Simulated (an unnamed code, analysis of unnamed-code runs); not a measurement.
# C (Fd-3m): SiV (split vacancy), q = 0, part 2 of 2

One charge state (0) of a complex in C (Fd-3m), run in a cell of 216 host atoms with 2 C taken out and 1 Si put in.

unnamed code; plane-wave PAW DFT, PBE; relaxation and single points of a defect supercell.

So far. Step 2 (Relaxing the atoms, PBE): Neighbours of the added atoms: Si215: C107 1.99, C105 1.99, C106 1.99 Å.

### 3. Levels and charges at this geometry

Level of this step: plane-wave PAW DFT, PBE; single point of a neutral defect supercell on the structure relaxed with PBE (unnamed code).

This run also reports how far each state near the gap is spread, and the spin density at the nuclei.

Contents of q0_M2.point/input.yaml:

```yaml
crystal:
  checkpoint: "../q0_M2.relax_smeared.run"
  host: checkpoint
basis:
  ecutwfc: 420
  xc_grid: 2
hamiltonian:
  xc: pbe
kpoints:
  mp_grid: { grid: [1, 1, 1] }
magnetization:
  spin_polarized: true
  initial_magnetization: 2
  spin_locking: { lock_magnetization: hard }
scf:
  occupations: { method: fermi_dirac, width: 0.01 }
  max_iter: 80
output:
  forces: true
  eigenvalues: true
  charged_corrections:
    epsilon: 5.85
    static_epsilon: 5.85
    defect_position: [0.375, 0.375, 0.375]
  eigenstates: { localisation: true }
  populations: true
  efg: {}
  band_densities: [{ bands: [v1, v1] }, { bands: [c1, c1] }]
  write_density: true
  write_potential: true
  volumetric_format: npy
  elf: true
checkpoint:
  read: "../q0_M2.relax_smeared.run"
  write: "../q0_M2.point.run"
  compress: false
  write_wavefunctions: false
  write_every: 100000
```

The run is started by

```
dft run input.yaml --threads 4 --pin off --max-ram 18841MiB --backend cpu --events-out ev --progress --plain --runs-dir out
```

Numbers of over 12 decimals in the logs are rounded to 6 here.

Log:

```text
[...]
Warning: the atoms were moved onto the symmetric positions of the space group found under crystal.symmetry.tolerance 1.0e-5 (fractional; [...]
Warning: at least one further symmetry operation maps every atom of the structure, as the run holds it, onto an atom to within 2.74e-5 (fractional), and is not used: no operation is sought that the atoms, as the run holds them, miss by more than 2.00e-5, [...]
Warning: checkpoint.read: the run can stay near the saved state's solution: 96 site(s) moved relative to the saved geometry (max |Δs| = 4.387e-6 fractional); [...]
crystal.checkpoint: the structure is that of <dir>, a `relax` run, at its step 5: its result, under pbe at a charge of 0 e; 215 atoms read, 0 with a starting moment; crystal.structure_sha256 for this input is
[...]
Crystal: 215 atoms, lattice volume = 1230.094 Å³
Basis set: ecut = 420 eV, 23871 PW (Γ), exchange–correlation on 144×144×144 points (8 copies of the dense FFT grid, shifted against one another)
Bands: 646, of which v1, the nominal top of the filled ones, is band 430 counted from 1 (429 counted from 0)
Symmetry: 6 space group operations
[...]
k-points: 1
[...]
Starting moments: Σ|m| = 2 μB on 215 of 215 sites; this step starts from the density that it was given
[...]
iter 1 solved again at ethr=7.75e-8 eV; its pass at ethr=3.10e-3 eV (dr2=6.66e-4 eV) is discarded
SCF iter   1: F=—  HF=-54301.561667 eV  |F-HF|=—  |Δ(HF+E_count)|=         —  Δρ=6.84e-7 (↑6.32e-7 ↓6.84e-7)  dr2=6.15e-9  dr2_m=3.23e-9  M=2.000 μB ∫|m|=2.143 μB  β_m=0.30  ethr=7.75e-8  ⟨swp⟩=12.5  Hψ=10972  notcnv=0  defer=1
eigensolver tolerance schedule: the retry pair's looser diagonalisation over-reported the residual by 108323.54 of it (diagonalisation noise at an unbounded share of the residual, at the tolerance the schedule requests for it); [...]
[...]
SCF iter   2: F=—  HF=-54301.563632 eV  |F-HF|=—  |Δ(HF+E_count)|=   1.96e-3  Δρ=4.51e-7 (↑4.15e-7 ↓4.51e-7)  dr2=1.95e-9  dr2_m=1.56e-9  M=2.000 μB ∫|m|=2.143 μB  β_m=0.50  ethr=1.00e-12  ⟨swp⟩=12.5  Hψ=9406  notcnv=0
SCF iter   3: F=-54301.563632 eV  HF=-54301.563632 eV  |F-HF|=3.20e-10  |Δ(HF+E_count)|=   2.31e-9  Δρ=1.53e-7 (↑1.48e-7 ↓1.53e-7)  dr2=3.03e-10  dr2_m=1.51e-10  M=2.000 μB ∫|m|=2.143 μB  ethr=1.00e-12  ⟨swp⟩=6.0  Hψ=4799  notcnv=0
SCF 1 converged in 3 iterations: F = -54301.563632 eV  dr2 = 3.03e-10
[...]
SCF converged after 3 iterations
Magnetization: 2.0000 μB (431.0000 up, 429.0000 down)
Absolute magnetization: 2.1478 μB (∫|ρ↑−ρ↓|, with the PAW one-centre terms)
[...]
Per-site moments (μB) at R_I (Å): [(0.00110425, 0.637450), (0.000355145, 0.636624), (0.000355145, 0.636624), [... 212 left out ...]
Free energy (F): -54301.563632 eV
[...]
Internal energy: -54301.563632 eV  (E = F + TS)
E sigma→0 (E₀):  -54301.563632 eV
Fermi energy:    13.933517 (↑ 15.572383, ↓ 13.613390) eV
[...]
--- Forces (eV/Å), atoms counted from 1 ---
  atom   1  C      0.00024723     0.00024723     0.00024723
  atom   2  C      0.00032685    -0.00007453    -0.00007453
  [... 13 atoms left out ...]
  atom  16  C      0.00051144     0.00051144     0.00141905
  [... 14 atoms left out ...]
  atom  31  C      0.00051144     0.00141905     0.00051144
  [... 3 atoms left out ...]
  atom  35  C     -0.00025335     0.00067653     0.00017271
  atom  36  C     -0.00025335     0.00017271     0.00067653
  [... 41 atoms left out ...]
  atom  78  C      0.00141905     0.00051144     0.00051144
  [... 3 atoms left out ...]
  atom  82  C      0.00067653    -0.00025335     0.00017271
  [... 22 atoms left out ...]
  atom 105  C     -0.00166545     0.00043667     0.00043667
  atom 106  C      0.00043667    -0.00166545     0.00043667
  atom 107  C      0.00043667     0.00043667    -0.00166545
  [... 107 atoms left out ...]
  atom 215  Si    -0.00087928    -0.00087928    -0.00087928
  max |Σ_I F_I| component: 1.05e-6 eV/Å
--- PAW observables at the nuclei: V_zz in 10²¹ V/m², potentials from the cell's mean, atoms counted from 1 ---
  [... 30 lines on atoms farther from the defect left out ...]
  atom  16  C  V_zz =    -1.556169   η = 0.1134   by run symmetry: allowed
            electrostatic potential = -420.019821 V   contact ρ = 866.645108 e/Å³   contact ρ_s (e/Å³): all electrons +0.371097, valence +0.495003
  [... 28 lines on atoms farther from the defect left out ...]
  atom  31  C  V_zz =    -1.556169   η = 0.1134   by run symmetry: allowed
[...]
atom  35  C  V_zz =    +0.366129   η = 0.5325   by run symmetry: allowed
[...]
atom  36  C  V_zz =    +0.366129   η = 0.5325   by run symmetry: allowed
[...]
atom  78  C  V_zz =    -1.556169   η = 0.1134   by run symmetry: allowed
[...]
atom  82  C  V_zz =    +0.366129   η = 0.5325   by run symmetry: allowed
[...]
atom 105  C  V_zz =    -1.557517   η = 0.1133   by run symmetry: allowed
[...]
atom 106  C  V_zz =    -1.557517   η = 0.1133   by run symmetry: allowed
[...]
atom 107  C  V_zz =    -1.557517   η = 0.1133   by run symmetry: allowed
[...]
atom 215  Si V_zz =    +1.006439   η = 0.0000   by run symmetry: allowed
[...]
--- Band table (eV) ---
[...]
--- Löwdin populations: 215 sites ---
  site symbol       q [e]    m [muB]
     0      C      3.9863     0.0016
     1      C      3.9867     0.0006
  [... 13 atoms left out ...]
    15      C      4.1824     0.2100
  [... 14 atoms left out ...]
    30      C      4.1824     0.2100
  [... 3 atoms left out ...]
    34      C      3.9781     0.0055
    35      C      3.9781     0.0055
  [... 41 atoms left out ...]
    77      C      4.1824     0.2100
  [... 3 atoms left out ...]
    81      C      3.9781     0.0055
  [... 22 atoms left out ...]
   104      C      4.1825     0.2098
   105      C      4.1825     0.2098
   106      C      4.1825     0.2098
  [... 107 atoms left out ...]
   214     Si      3.0807    -0.0599
  spilling = 0.003564 (of n_electrons = 860.000000)
--- Band densities, each state counted as filled ---
  window                                       electrons  max residual (eV)  cut levels
  bands: [v1, v1]                    1.000000 + 1.000000             5.7e-5           2
  bands: [c1, c1]                    1.000000 + 1.000000             5.7e-5           2
```

The job ended after 84 s (4 threads of Arm Neoverse V2, shared host; peak memory 3.7 GiB).

In the SCF lines HF is the Harris–Foulkes energy and dr2 the Hartree energy of the density residual, in eV; the loop may stop once dr2 is under the threshold and the program's other checks hold. Hψ counts applications of the Hamiltonian.

States next to the filling edge at the first k-point, on the run's own zero (eigenstates.tsv). The participation number counts the atoms that a state is spread over, of 215; bands count from 0.

```
spin  band  energy (eV)  occupation  participation  largest share on  share
down   423       11.877        1.00          145.5               C39   0.01
down   424       12.444        1.00           29.2             Si215   0.10
down   425       12.444        1.00           29.2             Si215   0.10
down   426       12.900        1.00          140.0               C31   0.03
down   427       12.900        1.00          140.0               C78   0.03
down   428       13.132        1.00          210.1               C37   0.01
down   429       14.101        0.00           18.1               C31   0.11
down   430       14.101        0.00           18.1               C78   0.15
down   431       17.392        0.00          200.2              C153   0.01
down   432       17.392        0.00          200.2               C71   0.01
down   433       17.396        0.00          196.7                C1   0.01
  up   425       12.245        1.00           43.7             Si215   0.07
  up   426       12.793        1.00           89.9               C31   0.05
  up   427       12.793        1.00           89.9               C78   0.04
  up   428       13.125        1.00          209.8               C37   0.01
  up   429       13.765        1.00           28.0               C31   0.10
  up   430       13.765        1.00           28.0               C78   0.11
  up   431       17.383        0.00          200.7              C166   0.01
  up   432       17.383        0.00          200.7               C72   0.01
  up   433       17.388        0.00          197.3                C1   0.01
  up   434       17.400        0.00          197.2                C1   0.01
  up   435       17.400        0.00          197.2                C1   0.01
```

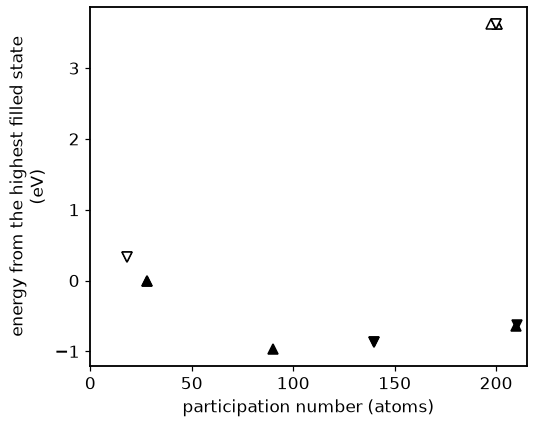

States next to the filling edge at the first k-point: energy against spread. Filled marks are occupied, open marks empty; triangles up and down are the spins.

Under PBE at the zone centre alone, the highest filled state is spin up, spread over 28 of 215 atoms, and the lowest empty one, 0.34 eV above it, is spin down, spread over 18 of 215 atoms.

Löwdin populations of the atoms near the centre, and their excess over far atoms of the same element, which can also hold differences between inequivalent host sites (the log counts sites from 0):

```
 atom  distance from the centre (Å)  electrons  excess
Si215                          0.00      3.081       -
  C16                          1.99      4.182   0.197
  C31                          1.99      4.182   0.197
  C78                          1.99      4.182   0.197
 C105                          1.99      4.182   0.197
 C106                          1.99      4.182   0.197
 C107                          1.99      4.182   0.197
  C35                          2.68      3.978  -0.007
```

The largest moments in the atoms' spheres: C78 0.10, C16 0.10, C31 0.10, C105 0.10, C106 0.10, C107 0.10 μB.

Contact couplings A = (2/3) μ0 ge μB gN μN ρs / (2S h), for each element's most abundant magnetic isotope:

```
 atom  isotope  distance from the centre (Å)  contact spin density (e/Å³)  A (MHz)
Si215     29Si                          0.00                       -0.726     47.8
  C16      13C                          1.99                        0.371     30.9
  C31      13C                          1.99                        0.371     30.9
  C78      13C                          1.99                        0.371     30.9
 C105      13C                          1.99                        0.371     30.9
 C106      13C                          1.99                        0.371     30.9
 C107      13C                          1.99                        0.371     30.9
  C14      13C                          4.10                       0.0406      3.4
  C15      13C                          4.10                       0.0406      3.4
  C30      13C                          4.10                       0.0406      3.4
```

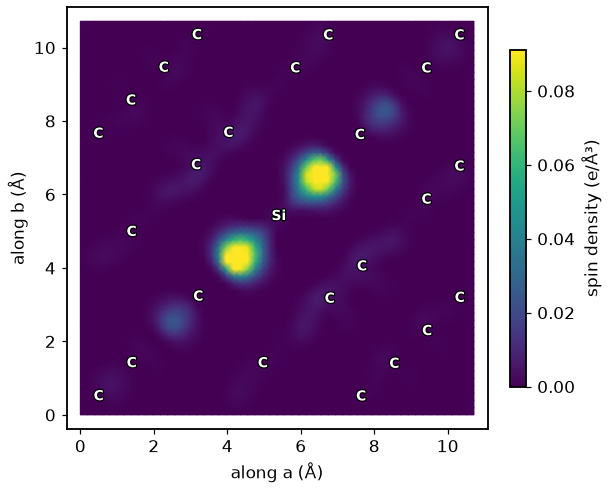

Spin density in the ab plane at fractional z = 0.375, through the centre, with atoms of C and Si within 0.45 Å of it.

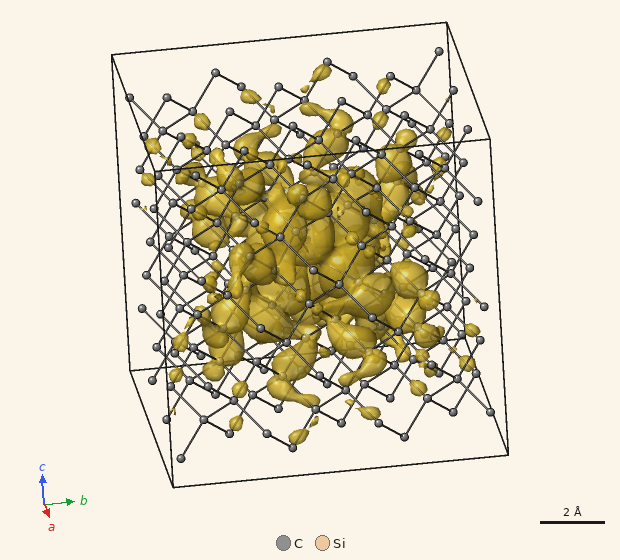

Surface of spin density = 0.0052 e/Å³, which holds about 70 % of the integral of its size.

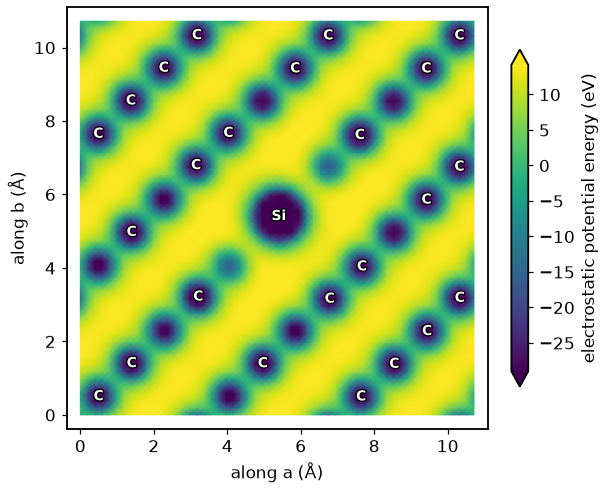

Electrostatic potential energy in the ab plane at fractional z = 0.375, through the centre, with atoms of C and Si within 0.45 Å of it. With pseudopotentials it is smooth inside the atoms' cores, unlike the true potential.

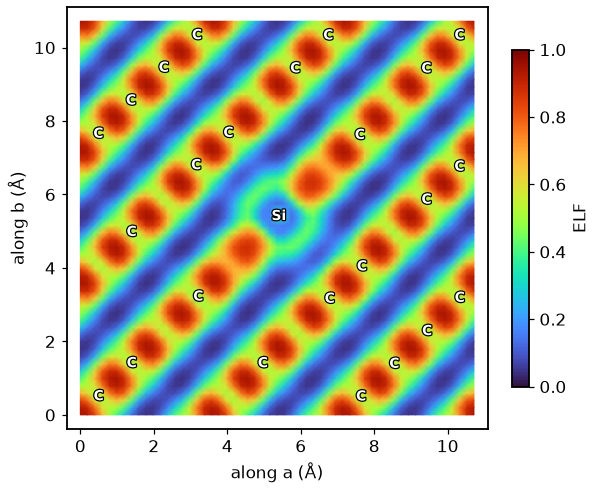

ELF in the ab plane at fractional z = 0.375, through the centre, with atoms of C and Si within 0.45 Å of it. It is the smooth field of the valence electrons, not physical close to the nuclei.

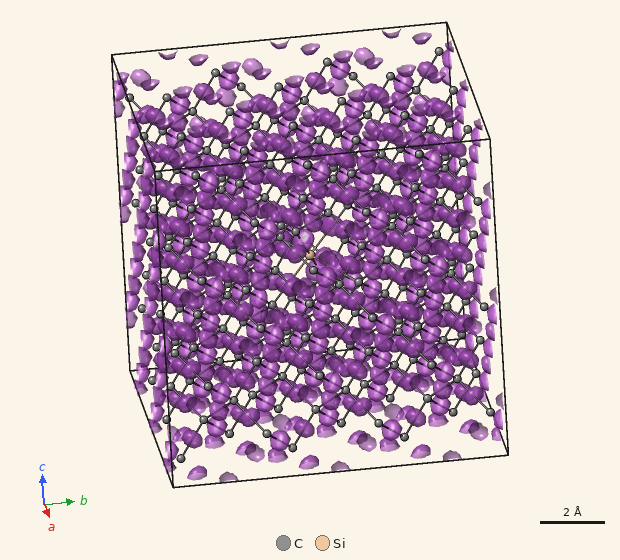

Surface of ELF = 0.85.

From the caveats of place-levels on the PBE run of this state at the zone centre alone, each cut to its opening words:

- charge 0 (2 μB): its only k-point is the zone centre, where a defect's energies can be off by tenths of an eV or more
- charge 0 (2 μB): flagged: stability check not made

### 4. What came out

* charge: 0
* total moment: 2.00 μB, locked in the input
* energy gained in the first finished relaxation of this state as set up: 13.10 eV, from the start as set up
* largest displacement from the places given at the start: 0.11 Å
* atoms nearest to the centre: Si 0.00, C 1.99, C 1.99, C 1.99, C 1.99, C 1.99, C 1.99 Å
* highest filled state at the first k-point: spin up, spread over 28 of 215 atoms
* lowest empty state at the first k-point: 0.34 eV above it, spin down, spread over 18 of 215 atoms
* largest contact hyperfine coupling: 48 MHz (29Si, Si215)

At charge 0 the cell relaxes by 13.10 eV from its start (a figure that depends in part on that start) in its first finished relaxation; after the last one (PBE) atoms stand up to 0.11 Å from the places given at the start; at the first k-point the highest filled state is spread over 28 of 215 atoms and the lowest empty one lies 0.34 eV above it. place-levels (PBE) holds charge 0 at 2 μB. The energy fell by 13.099 eV from the randomly displaced start; against the sites as typed, C78 ends farthest off, by 0.11 Å, once the mean shift is taken out. Keep in mind: PBE makes the gap too small and tends to spread out bound carriers.

[Logs are printed without paths, hosts, clocks, repeated set-up lines and the standing remarks that a program may print on its own settings, such as how far it seeks lower states.]

[Hosts, paths, dates, database ids (printed as entryN), source tags and the programs' standing remarks are cut or masked in the printed files.]

[A defect's name tells the site on which it was built; relaxed atoms can leave that site.]

[For some hosts the program warned that the k-mesh of the response run may be too coarse for force constants and the static dielectric constant; such warnings are not shown here.]
